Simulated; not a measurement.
# ε₂ of PtAs₂: r²SCAN, PBE and LDA compared

Sperrylite (PtAs₂) in the cubic space group Pa3̄; a = 5.966 Å. The same cell was run with r²SCAN, PBE and LDA on 4 × 4 × 4 k-points, from independent transitions between the bands. The plot shows ε₂.

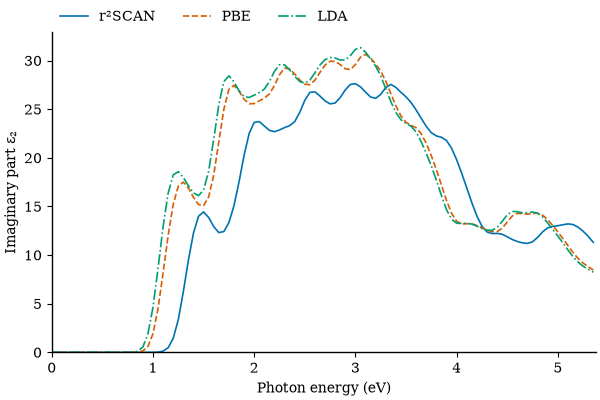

| functional | smallest vertical gap (eV) | ε∞ |
| --- | --- | --- |
| r²SCAN | 1.24 | 22.23 |
| PBE | 1.05 | 26.12 |
| LDA | 0.99 | 27.22 |

r²SCAN opens the widest vertical gap, 1.24 eV, 0.25 eV more than LDA, and has the lowest ε∞. Small bumps can be left over from the k-mesh. Local fields are left out. With r²SCAN the smallest gap of all, 0.74 eV on the mesh, is indirect; the weak absorption that sets in there needs phonons and is missing here. These functionals as a rule give too small a gap, while the missing spin–orbit coupling, sizeable for Pt, as a rule widens it.

Unless a measurement is named, the values are calculated.

What the underlying runs cost (SCF and optical response, As2Pt, 12 atoms, k-mesh 4×4×4, dense mesh 4×4×4), all on 4 threads of Intel Xeon Platinum 8488C (Sapphire Rapids), shared host:

| level | cutoff | wall time |
| --- | --- | --- |
| PBE | 420 eV | 2.6 min |
| LDA | 420 eV | 2.3 min |
| r2SCAN | 500 eV | 3.7 min |
